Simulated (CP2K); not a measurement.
# CHCl3 (chloroform): BLYP-D3(BJ)/DZVP-MOLOPT-SR-GTH (core potential)

What is the energy change on altering one bond length of CHCl3 (chloroform) at BLYP-D3(BJ)/DZVP-MOLOPT-SR-GTH (core potential)? 

The results are computed with CP2K 2026.2.

2 further runs of the same task are left out: 1 that didn't finish, 1 set aside as unsound or not needed.

**What was measured.**

From NIST CCCBDB, for the gas: dipole moment 1.01 D.

The runs below are set against these values where they give the same quantity.

### Step 1. The system as given

The species is CHCl3 (5 atoms), meant as a singlet with charge 0. As SMILES, `ClC(Cl)Cl`. Geometry: relaxed at PBE0-D4/def2-TZVP.

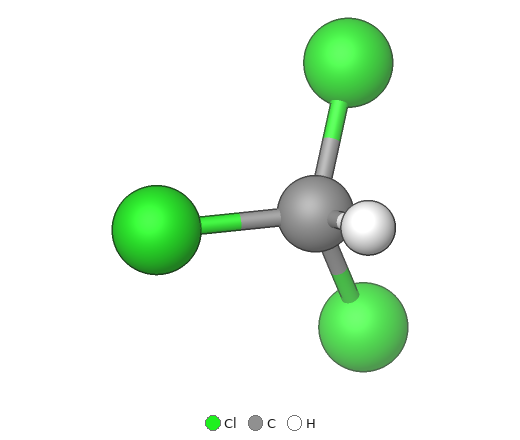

Viewed from a chosen angle; chlorine green, carbon grey, hydrogen white.

### Step 2. The energy at BLYP-D3(BJ)/DZVP-MOLOPT-SR-GTH (core potential)

The input, molecule.xyz:

```xyz
5

Cl    -0.671480     0.393200     1.545220
C      0.050100     0.086910    -0.029470
Cl     1.233860    -1.211460     0.056410
Cl    -1.182490    -0.256800    -1.236530
H      0.570000     0.988150    -0.335650
```

The input, mol.inp:

```
&GLOBAL
   PROJECT mol
   RUN_TYPE ENERGY
   PRINT_LEVEL MEDIUM
&END

&FORCE_EVAL
   METHOD QUICKSTEP
   &DFT
      BASIS_SET_FILE_NAME BASIS_MOLOPT
      POTENTIAL_FILE_NAME GTH_POTENTIALS
      &QS
         METHOD GPW
         EPS_DEFAULT 1.0E-10
      &END
      &MGRID
         CUTOFF 400
         REL_CUTOFF 50
         NGRIDS 4
      &END
      &POISSON
         PERIODIC NONE
         POISSON_SOLVER MULTIPOLE
      &END
      &SCF
         SCF_GUESS ATOMIC
         EPS_SCF 1.0E-06
         MAX_SCF 150
         ADDED_MOS 3
         &DIAGONALIZATION
            ALGORITHM STANDARD
         &END
         &MIXING
            METHOD DIRECT_P_MIXING
            ALPHA 0.4
         &END
      &END
      &XC
         &XC_FUNCTIONAL BLYP
         &END
         &VDW_POTENTIAL
            POTENTIAL_TYPE PAIR_POTENTIAL
            &PAIR_POTENTIAL
               TYPE DFTD3(BJ)
               PARAMETER_FILE_NAME dftd3.dat
               REFERENCE_FUNCTIONAL BLYP
               R_CUTOFF 15
            &END
         &END
      &END
      &PRINT
         &MOMENTS
            PERIODIC F
            REFERENCE COM
            MAX_MOMENT 1
         &END
         &MO ON
            ENERGIES T
            OCCUPATION_NUMBERS T
            NDIGITS 6
            &EACH
               QS_SCF 0
            &END
            ADD_LAST NUMERIC
         &END
         &HIRSHFELD OFF
         &END
      &END
   &END
   &SUBSYS
      &CELL
         ABC 9.4 9.2 9.8
         PERIODIC NONE
      &END
      &TOPOLOGY
         COORD_FILE_NAME molecule.xyz
         COORD_FILE_FORMAT XYZ
         &CENTER_COORDINATES
         &END
      &END
      &KIND Cl
         BASIS_SET DZVP-MOLOPT-SR-GTH-q7
         POTENTIAL GTH-BLYP-q7
      &END
      &KIND C
         BASIS_SET DZVP-MOLOPT-SR-GTH-q4
         POTENTIAL GTH-BLYP-q4
      &END
      &KIND H
         BASIS_SET DZVP-MOLOPT-SR-GTH-q1
         POTENTIAL GTH-BLYP-q1
      &END
   &END
&END
```

On the command line:

```
$ OMP_NUM_THREADS=1 cp2k.psmp -i mol.inp -o mol.out
```

Output:

```text
CP2K| version string:                                       CP2K version 2026.2
[...]
 GLOBAL| Method name                                                        CP2K
[...]
 GLOBAL| Run type                                                         ENERGY
[...]
 DFT| Spin restricted Kohn-Sham (RKS) calculation                            RKS
 DFT| Multiplicity                                                             1
[...]
 DFT| Charge                                                                   0
[...]
 FUNCTIONAL| BECKE88:
 FUNCTIONAL| LYP:
[...]
 QS| Method:                                                                 GPW
[...]
 QS| Density cutoff [a.u.]:                                                200.0
[...]
 QS| Relative density cutoff [a.u.]:                                        25.0
[...]
                             - Atoms:                                          5
[...]
                             - Spherical basis functions:                     57
[...]
 Number of electrons:                                                         26
[...]
     1 P_Mix/Diag. 0.40E+00    0.6     0.89363849       -51.0233070024 -5.10E+01
[...]
    13 DIIS/Diag.  0.27E-06    0.6     0.00000021       -51.0591143957 -7.49E-12
  *** SCF run converged in    13 steps ***
[...]
  Overlap energy of the core charge distribution:               0.00000036341098
  Self energy of the core charge distribution:               -115.90276640870451
  Core Hamiltonian energy:                                     27.96081234138019
  Hartree energy:                                              47.57954006606541
  Exchange-correlation energy:                                -10.68416158267227
  Dispersion energy:                                           -0.01253917516849
  Total energy:                                               -51.05911439568868
[...]
                     Mulliken Population Analysis
 #  Atom  Element  Kind  Atomic population                           Net charge
       1     Cl       1          6.971768                              0.028232
       2     C        2          4.192142                             -0.192142
       3     Cl       1          6.972373                              0.027627
       4     Cl       1          6.972659                              0.027341
       5     H        3          0.891057                              0.108943
 # Total charge                             26.000000                 -0.000000
[...]
  Dipole moment [Debye]
    X=  0.4351967E+00 Y=  0.7551088E+00 Z= -0.2464282E+00  Total=      0.9057109
 ENERGY| Total FORCE_EVAL ( QS ) energy [hartree]            -51.059114395688681
[...]
```

It took 9.3 s on 1 thread of Arm Neoverse V2, shared host; peak memory 0.75 GiB.

### Step 3. The distorted shape at the same level

The input, calc.inp:

```
&FORCE_EVAL
  METHOD Quickstep
  &DFT
    BASIS_SET_FILE_NAME BASIS_MOLOPT
    POTENTIAL_FILE_NAME GTH_POTENTIALS
    &QS
      METHOD GPW
      EPS_DEFAULT 1.0E-10
    &END
    # real-space grids
    &MGRID
      CUTOFF 400
      REL_CUTOFF 50
      NGRIDS 4
    &END
    # no periodic images
    &POISSON
      PERIODIC NONE
      POISSON_SOLVER MULTIPOLE
    &END
    # self-consistent field
    &SCF
      SCF_GUESS ATOMIC
      EPS_SCF 1.0E-06
      MAX_SCF 40
      &OT
        MINIMIZER CG
        PRECONDITIONER FULL_ALL
      &END
      &OUTER_SCF
        EPS_SCF 1.0E-06
        MAX_SCF 8
      &END
    &END
    &XC
      &XC_FUNCTIONAL BLYP
      &END
      &VDW_POTENTIAL
        POTENTIAL_TYPE PAIR_POTENTIAL
        &PAIR_POTENTIAL
          TYPE DFTD3(BJ)
          PARAMETER_FILE_NAME dftd3.dat
          REFERENCE_FUNCTIONAL BLYP
          R_CUTOFF 15
        &END
      &END
    &END
    # extra output
    &PRINT
      &MOMENTS
        PERIODIC F
        REFERENCE COM
        MAX_MOMENT 1
      &END
      &MO_CUBES
        NLUMO 3
        NHOMO -1
        WRITE_CUBE F
      &END
      &HIRSHFELD OFF
      &END
    &END
  &END
  &SUBSYS
    &CELL
      ABC 10.4 9.2 10.7
      PERIODIC NONE
    &END
    &COORD
      Cl     0.314615     0.668174     2.510890
      C      1.036195     0.361884     0.936200
      Cl     2.219955    -0.936486     1.022080
      Cl    -1.182490    -0.256800    -1.236530
      H      1.556095     1.263124     0.630020
    &END
    &TOPOLOGY
      &CENTER_COORDINATES
      &END
    &END
    &KIND Cl
      BASIS_SET DZVP-MOLOPT-SR-GTH-q7
      POTENTIAL GTH-BLYP-q7
    &END
    &KIND C
      BASIS_SET DZVP-MOLOPT-SR-GTH-q4
      POTENTIAL GTH-BLYP-q4
    &END
    &KIND H
      BASIS_SET DZVP-MOLOPT-SR-GTH-q1
      POTENTIAL GTH-BLYP-q1
    &END
  &END
&END

&GLOBAL
  PROJECT_NAME calc
  RUN_TYPE ENERGY
  PRINT_LEVEL MEDIUM
&END
```

On the command line:

```
$ OMP_NUM_THREADS=1 cp2k.psmp -i calc.inp -o calc.out
```

Output:

```text
CP2K| version string:                                       CP2K version 2026.2
[...]
 GLOBAL| Method name                                                        CP2K
[...]
 GLOBAL| Run type                                                         ENERGY
[...]
 DFT| Spin restricted Kohn-Sham (RKS) calculation                            RKS
 DFT| Multiplicity                                                             1
[...]
 DFT| Charge                                                                   0
[...]
 FUNCTIONAL| BECKE88:
 FUNCTIONAL| LYP:
[...]
 QS| Method:                                                                 GPW
[...]
 QS| Density cutoff [a.u.]:                                                200.0
[...]
 QS| Relative density cutoff [a.u.]:                                        25.0
[...]
                             - Atoms:                                          5
[...]
                             - Spherical basis functions:                     57
[...]
 Number of electrons:                                                         26
[...]
     1 OT CG       0.15E+00    0.7     0.19578763       -49.4703273573 -4.95E+01
[...]
     6 OT CG       0.13E+00    0.8     0.00000042       -50.9636917499 -1.01E-10
  *** SCF run converged in     6 steps ***
[...]
  Overlap energy of the core charge distribution:               0.00000036007401
  Self energy of the core charge distribution:               -115.90276640870451
  Core Hamiltonian energy:                                     27.54064126090369
  Hartree energy:                                              47.92261758412660
  Exchange-correlation energy:                                -10.51442253134916
  Dispersion energy:                                           -0.00976201494461
  Total energy:                                               -50.96369174989398
[...]
                     Mulliken Population Analysis
 #  Atom  Element  Kind  Atomic population                           Net charge
       1     Cl       1          6.868962                              0.131038
       2     C        2          4.046179                             -0.046179
       3     Cl       1          6.870435                              0.129565
       4     Cl       1          7.312680                             -0.312680
       5     H        3          0.901744                              0.098256
 # Total charge                             26.000000                 -0.000000
[...]
  Dipole moment [Debye]
    X=  0.3760499E+01 Y=  0.1116267E+01 Z=  0.3628971E+01  Total=      5.3438598
[...]
 HOMO - LUMO gap [eV] :    0.247759
 ENERGY| Total FORCE_EVAL ( QS ) energy [hartree]            -50.963691749893982
[...]
```

Wall time 56 s (1 thread of Arm Neoverse V2, shared host); peak memory 0.85 GiB.

### Step 4. Results

Level: BLYP-D3(BJ)/DZVP-MOLOPT-SR-GTH (core potential).

| quantity | value |
| --- | --- |
| first shape: total energy | -51.05911 Eh |
| first shape: dipole moment | 0.91 D |
| first shape: HOMO energy | -7.04 eV |
| first shape: LUMO energy | -1.47 eV |
| first shape: HOMO–LUMO gap | 5.57 eV |
| first shape: dispersion energy | -32.92 kJ/mol |
| distorted shape: total energy | -50.96369 Eh |
| distorted shape: dipole moment | 5.34 D |
| distorted shape: HOMO energy | -5.98 eV |
| distorted shape: LUMO energy | -5.73 eV |
| distorted shape: HOMO–LUMO gap | 0.25 eV |
| distorted shape: dispersion energy | -25.63 kJ/mol |
| energy change with the C2–Cl4 bond stretched from 1.759 to 3.166 Å | 2.597 eV |

In words: One bond (distorted shape) is far stretched, which a spin-restricted single reference describes badly; a broken-symmetry solution may lie lower. With the C2–Cl4 bond stretched from 1.759 to 3.166 Å the energy rises by 2.60 eV (251 kJ/mol). The first shape isn't relaxed at this level, so the change isn't measured from a minimum. A restricted reference can't describe the breaking bond well at this length. The measured dipole moment is 1.01 D (NIST CCCBDB); the computed value is 0.10 D (10 %) too low.
